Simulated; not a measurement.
## Tl₂Pd: an electron-density study

Space group C2/c. The cell comes from a database of computed structures, not from a measurement.

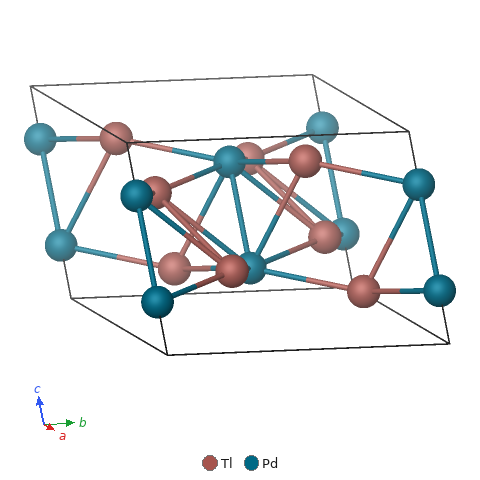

The conventional cell.

Input

```
crystal:
  lattice:
    - [-4.4585380171, -3.4101788958, 0.0]
    - [4.4585380171, -3.4101788958, 0.0]
    - [0.6952412783, 3.4101788958, 4.4606298157]
  atoms:
    - { symbol: Tl, position: [0.33426969, 0.49999193, 0.16643853] }
    - { symbol: Tl, position: [0.1664466, 0.83216884, 0.66643853] }
    - { symbol: Tl, position: [0.8335534, 0.16783116, 0.33356147] }
    - { symbol: Tl, position: [0.66573031, 0.50000807, 0.83356147] }
    - { symbol: Pd, position: [0.25080372, 0.00080372, 0.25] }
    - { symbol: Pd, position: [0.74919628, 0.99919628, 0.75] }
basis:
  ecutwfc: 420
  fft_grid_basis: typed
kpoints:
  mp_grid: { grid: [8, 8, 8] }
hamiltonian:
  xc: pbe
  pseudopotentials: { kind: paw }
scf:
  occupations: { method: gaussian, width: 0.05 }
output:
  forces: true
  stress: true
  eigenvalues: true
  bader: true
  write_density: true
  volumetric_format: npy
  elf: true
```

Launched as:

```sh
dft run input.yaml --threads 2 --pin off --max-ram 4096MiB --backend cpu --events-out ev --progress --plain --runs-dir out
```

The picture shows the conventional cell (a = 8.92 Å, b = 6.82 Å, c = 5.84 Å, α = 90.00°, β = 130.15°, γ = 90.00°).

Theory: DFT PBE, scalar-relativistic, plane waves, PAW.

Core electrons are frozen (PAW), so the maps are meaningful between the atoms, not at the nuclei.

### 1. Bonding charge

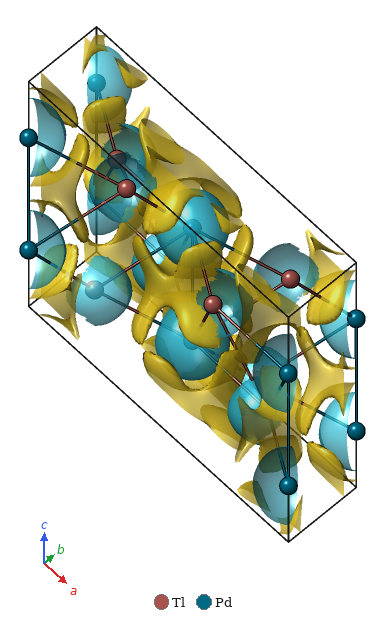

Deformation density (self-consistent density less superposed neutral spherical atoms): yellow surfaces at +0.03 and cyan ones at −0.03 e/Å³, in the conventional cell seen slightly off an axis (the regions close to the nuclei are left out). Cores are masked to 0.9 Å (Tl) and 0.9 Å (Pd).

Read the map: where is density gained and where lost?

Answer. Pd–Pd (2.92 Å): Δρ is +0.04 e/Å³ at the midpoint.
Pd–Tl (2.92 Å): Δρ is +0.04 e/Å³ at the midpoint.
Tl–Tl (3.20 Å): Δρ is +0.019 e/Å³ at the midpoint.
Over the whole cell, outside the masked cores, the largest gain, 0.04 e/Å³, lies 1.5 Å from a palladium nucleus, and the largest loss lies at the edge of the masked core of Pd.
In all about 0.22 e an atom is rearranged against the free atoms.
Bader charges: Tl +0.18 and Pd −0.36 e. Among metals such charges hang on how the charge between the atoms is shared out.

### 2. States by energy

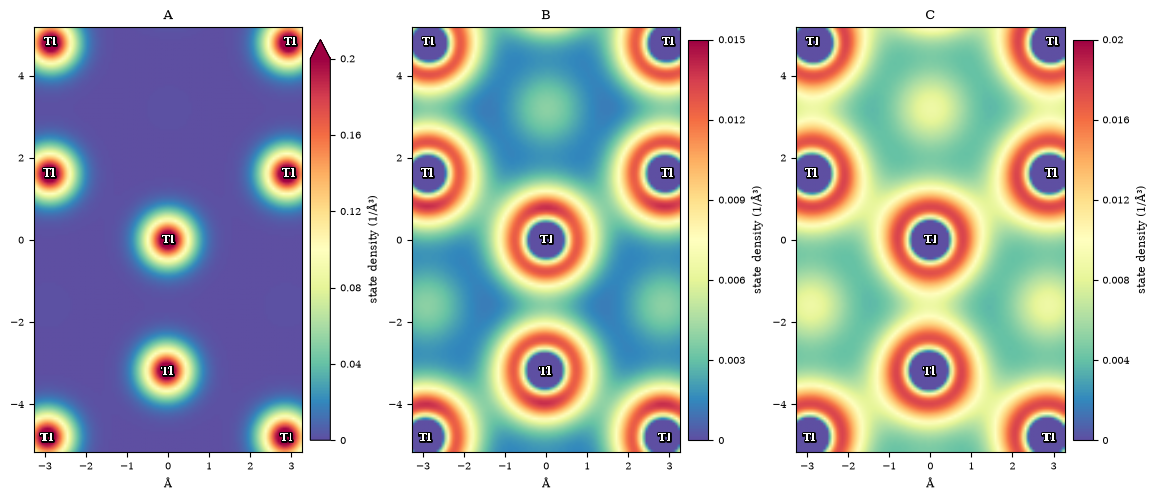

Tl₂Pd: densities of the states in three energy windows, on the (110) plane of the conventional cell.

Match the panels to the energy ranges (zero at the Fermi level): −11.9 to −11.1 eV, −10.1 to −6.7 eV and −6.7 to −3.4 eV.

Answer. Panel A: −11.9 to −11.1 eV, a separate group of bands, mainly Tl 5d (over 95 %).
Panel B: −6.7 to −3.4 eV, the middle third of the occupied valence band, mainly Pd 4d (45 %), Tl 6s (35 %) and Tl 6p (20 %).
Panel C: −10.1 to −6.7 eV, the lower third of the occupied valence band, mainly Tl 6s (55 %) and Tl 6p (35 %).
The characters are Löwdin shares on a minimal set of atomic orbitals. At the bottom of an sp band the diffuse p orbitals of such a set take a share of s-like charge between the atoms, so the p share there is overstated.

### 3. Change of volume

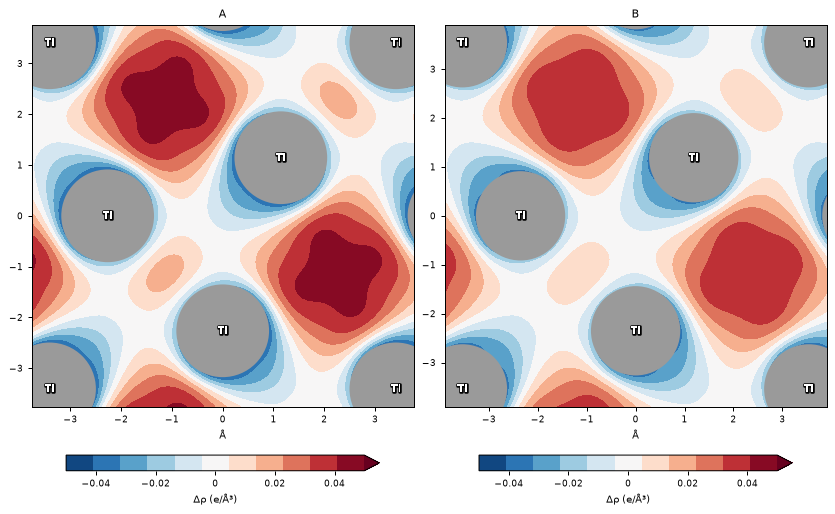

Tl₂Pd: deformation density on the (101̄) plane of the conventional cell at two volumes, with the same fractional coordinates and one colour scale. Grey discs cover the cores.

Which panel is the larger cell, by how much, and what changes?

Answer. B is the larger cell: B has 112 % of the volume of A.
- From A to B, Tl–Tl goes from 3.20 to 3.33 Å, and Δρ at its midpoint from +0.019 to +0.014 e/Å³.
- The pressure is 2.0 GPa in A and −3.9 GPa in B.
- The rearranged charge is 0.22 e an atom in A and 0.21 e in B.

### 4. Moving an atom

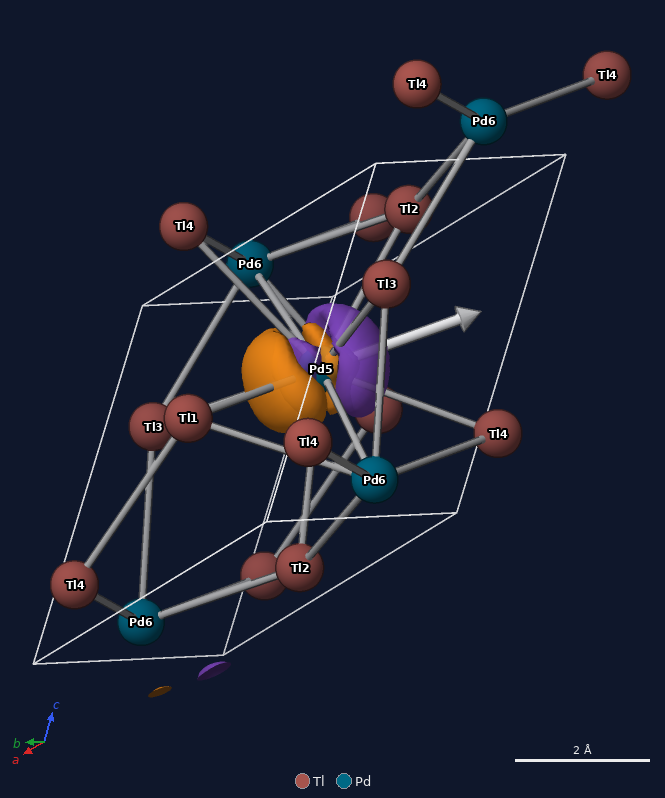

Pd5 was moved by 0.15 Å along [−1 −1 0] in the axes of the cell drawn (arrow, not to scale). Change of the density less the rigid motion of the neutral atom's own density: orange surfaces at +0.015 and purple ones at −0.015 e/Å³, in the cell of the calculation (origin moved) seen at an oblique angle.

Describe the electronic response.

Answer. About 0.14 e is rearranged in the cell. Outside the cores the largest gain lies at the edge of the masked core of Pd, and the largest loss lies there too, on other sides.

How much does the computed force on the atom change?

Answer. The force on it changes by 0.51 eV/Å along the move, against it: a stiffness of about 3.4 eV/Å² for this sublattice shift.

### 5. Putting it together

The two pressures give a mean stiffness −ΔP/Δln V of about 52 GPa over this range, with the atoms held at their fractional positions.

Run times: 87 s (base cell), 72 s (state densities), 88 s (scaled cell) and 110 s (moved atom), on 2 threads of Arm Neoverse N1 (shared host).
